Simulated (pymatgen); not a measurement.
# What a change of the lattice constants does to the lines of InAs

InAs in the cubic space group Fm3̄m, with a = 5.755 Å (computed by DFT). Kinematic patterns for X-rays of 0.5 Å, computed for this cell and for copies with all axes scaled by +1.0 % and +2.0 %.

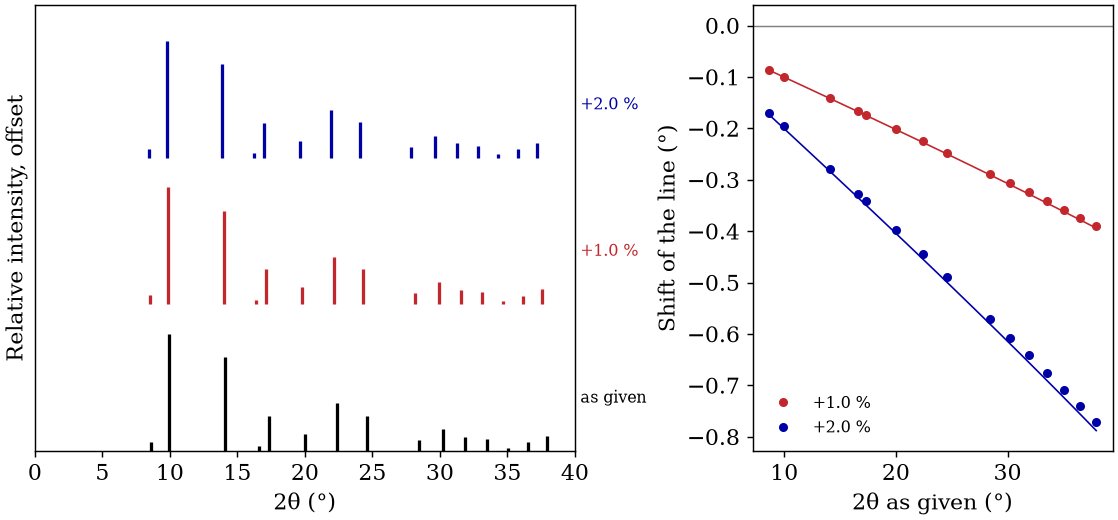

When every axis grows by 2.0 %, (111) at 8.63° moves by −0.17° and (642) at 37.94° by −0.77°. Differentiating Bragg's law gives Δ(2θ) = −2 tan θ · Δd/d (the curves on the right), so the same strain shifts lines at high angles most. That's why lattice constants are best taken from them. InAs normally takes another structure (F4̄3m).

What the underlying runs cost (pymatgen, X-ray powder pattern, InAs): 3 runs, 1.6 to 1.7 s each, on 1 thread of Arm Neoverse V2, shared host.
